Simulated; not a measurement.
# The cluster CaI₂− (doublet): single points with varied inputs

How do the results and run time of the cluster CaI₂− (doublet) respond when the settings are drawn wide?

The runs use an electronic-structure code, Gaussian basis; the settings change from run to run.

2 further runs of the same task are left out: 2 set aside as unsound or not needed. Runs told in other sessions of the task aren't counted.

**1. The relaxed structure**

An earlier r2SCAN-D4 in a triple-zeta def2 set relaxation fixed the geometry. I takes a core potential in def2 sets; no spin-orbit term is included.

3 atoms, charge -1, spin multiplicity 2.

Atoms are counted from 1 here; the program's logs count them from 0.

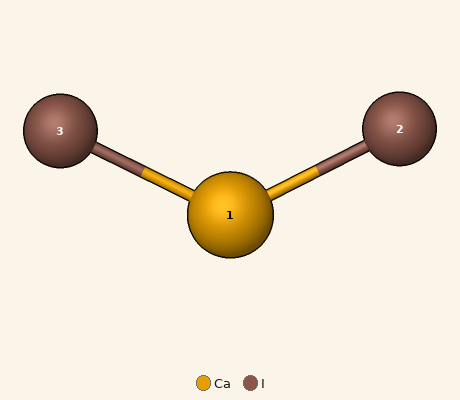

The geometry (calcium amber, iodine brown); atoms are numbered from 1 in the order of the file.

**2. PBEsol/def2-SVP**

The input, in.yaml:

```yaml
crystal:
  periodic: [false, false, false]
  atoms:
    - {symbol: Ca, position_ang: [-0.484617, -0.691379, -0.246808]}
    - {symbol: I, position_ang: [-0.416094, -0.089146, 2.634247]}
    - {symbol: I, position_ang: [0.900701, 0.780535, -2.387429]}
basis:
  gaussian: {orbitals: def2-SVP}
total_charge: -1
magnetization: {spin_polarized: true, initial_magnetization: 1}
hamiltonian: {xc: {name: PBEsol}}
scf: {omitted_lower_state_checks: [starts]}
output: {forces: true}
```

Command:

```bash
$ dft run in.yaml --threads 4 --pin off --events-out ev --progress --plain --max-ram 3916MiB
```

Standard output:

```text
Functional definition: PBEsol
  name "PBEsol"
  cite "Perdew et al., Phys. Rev. Lett. 100, 136406 (2008) doi:10.1103/PhysRevLett.100.136406"
  cite "Perdew, Burke & Ernzerhof, Phys. Rev. Lett. 77, 3865 (1996) doi:10.1103/PhysRevLett.77.3865"
  parent pbesol
  exchange = pbesol_x
  correlation = pbesol_c
these checks for a lower state are left out or cut short: starts
916 factors; their error is unknown
mean field evaluation 1: about -34597.7138 eV, gradient 6.4e0 eV
mean field evaluation 2: about -34597.6008 eV, gradient 6.4e0 eV
mean field evaluation 4: about -34597.8627 eV, gradient 2.7e-1 eV
mean field evaluation 8: about -34597.8545 eV, gradient 3.5e-3 eV
mean field -34597.85447821 eV, -1271.4477008062 hartree, gradient 4.0e-6 eV, S^2 0.750734; 0 other end points of the search recorded, 0 dependent functions left out
the calculation of the forces begins
reference -34597.85454008 eV, -1271.4477030800 hartree; 36, 35 occupied and 40, 41 virtual orbitals, 916 factors
Total energy: -34597.85454008 eV, -1271.4477030800 hartree
Atom 0 at    -0.484617    -0.691379    -0.246808 Å, force     0.109873     0.156748     0.055936 eV/Å
Atom 1 at    -0.416094    -0.089146     2.634247 Å, force    -0.031513    -0.062902    -0.117282 eV/Å
Atom 2 at     0.900701     0.780535    -2.387429 Å, force    -0.078360    -0.093846     0.061346 eV/Å
Dipole moment:     0.050684     0.072310     0.025818 e Å
Checks for a lower state left out: starts
```

Run time: 1.3 s. Hardware: 4 threads of Arm Neoverse V1, shared host.

Largest force 0.199 eV/Å, ⟨S²⟩ 0.751.

**3. B97/def2-SVPD**

Options: atoms shaken by 0.03 Å, relativity set to none.

The input, in.yaml:

```yaml
crystal:
  periodic: [false, false, false]
  atoms:
    - {symbol: Ca, position_ang: [-0.461688, -0.698759, -0.186113]}
    - {symbol: I, position_ang: [-0.430411, -0.083798, 2.646542]}
    - {symbol: I, position_ang: [0.921915, 0.698559, -2.414698]}
basis:
  gaussian: {orbitals: def2-SVPD}
total_charge: -1
magnetization: {spin_polarized: true, initial_magnetization: 1}
hamiltonian: {xc: {name: B97}, pseudopotentials: {relativity: none}}
scf: {omitted_lower_state_checks: [starts]}
```

Launched as before.

Standard output (excerpt; [...] marks lines left out):

```text
Functional definition: B97
  name "B97"
  cite "Becke, J. Chem. Phys. 107, 8554 (1997) doi:10.1063/1.475007"
[...]
      + integral(e_c_pw_opposite_spin*poly(b97_u_opposite, cos0, cos1, cos2))
[...]
1193 factors; integrals over basis functions are off by at most 1.7e-4 eV
[...]
mean field -34643.19320742 eV, -1273.1138683730 hartree, gradient 5.5e-5 eV, S^2 0.750394; 0 other end points of the search recorded, 0 dependent functions left out
reference -34643.19324681 eV, -1273.1138698204 hartree; 36, 35 occupied and 61, 62 virtual orbitals, 1193 factors
Total energy: -34643.19324681 eV, -1273.1138698204 hartree
Checks for a lower state left out: starts
```

It took 9 s on 4 threads of Arm Neoverse V1, shared host.

⟨S²⟩ 0.750.

**4. CCSD(T)/def2-mTZVPP**

Set apart from the defaults: atoms shaken by 0.08 Å, finite nuclei.

The input, in.yaml:

```yaml
crystal:
  periodic: [false, false, false]
  atoms:
    - {symbol: Ca, position_ang: [-0.617198, -0.516447, -0.096538]}
    - {symbol: I, position_ang: [-0.504742, -0.160006, 2.852453]}
    - {symbol: I, position_ang: [0.900132, 0.853451, -2.399329]}
basis:
  gaussian: {orbitals: def2-mTZVPP, nuclear_model: gaussian}
total_charge: -1
magnetization: {spin_polarized: true, initial_magnetization: 1}
hamiltonian: {xc: {name: HF}}
correlation: {method: ccsd_t}
scf: {omitted_lower_state_checks: [starts]}
```

The command is unchanged.

Standard output (excerpt; [...] marks lines left out):

```text
Functional definition: HF
  name "HF"
  cite "Fock, Z. Phys. 61, 126 (1930) doi:10.1007/BF01340294"
  parent pbe
[...]
966 factors; integrals over basis functions are off by at most 1.9e-4 eV
[...]
mean field -34562.08253072 eV, -1270.1331059830 hartree, gradient 2.4e-6 eV, S^2 0.751071; 1 other end points of the search recorded, 0 dependent functions left out
determinant -34562.08253072 eV, -1270.1331059830 hartree, with singles and doubles -34575.32895857 eV, -1270.6199032279 hartree
determinant -34560.00296110 eV, -1270.0566832090 hartree, with singles and doubles -34573.14243938 eV, -1270.5395501295 hartree
13 core orbitals not correlated: weight in the atoms' cores, before any rotation towards them, 1.000 or more for the frozen orbitals, at most 0.000 for the correlated occupied ones
reference -34562.08253072 eV, -1270.1331059830 hartree; 23, 22 occupied and 64, 65 virtual orbitals, 966 factors
second order -12.60131177 eV of doubles, -0.00000000 eV of singles
cycle   1  -13.24723816 eV  change   -8.1e-4 eV  update   1.0e-3
[...]
cycle   6  -13.24755373 eV  change   -5.0e-5 eV  update   1.0e-5
perturbative correction -0.30503109 eV, -0.0112096858 hartree
Total energy: -34575.63511554 eV, -1270.6311542889 hartree
Checks for a lower state left out: starts
```

It took 33 s on 4 threads of Arm Neoverse V1, shared host; peak memory 1.1 GiB.

⟨S²⟩ 0.751, T1 0.011.

**5. All runs side by side**

| level | charge | multiplicity | geometry | functions | energy (eV) | time |
| --- | --- | --- | --- | --- | --- | --- |
| PBEsol/def2-SVP | -1 | 2 | relaxed | 76 | -34597.855 | 1.3 s |
| B97/def2-SVPD | -1 | 2 | shaken | 97 | -34643.193 | 9 s |
| CCSD(T)/def2-mTZVPP | -1 | 2 | shaken | 100 | -34575.635 | 33 s |

**6. Outcome**

```
quantity                      value
    runs                          3
quickest     PBEsol/def2-SVP, 1.3 s
 slowest  CCSD(T)/def2-mTZVPP, 33 s
```

What this shows: The runs differ in state or geometry as well as level, so their energies can't be set against each other. Run time spans a factor of 25, from PBEsol/def2-SVP to CCSD(T)/def2-mTZVPP. The jobs differ in tasks and options as well as level. At the r2SCAN-D4/def2-TZVPD geometry and in the same state, the sound runs without point charges leave forces up to 0.20 eV/Å (PBEsol/def2-SVP).
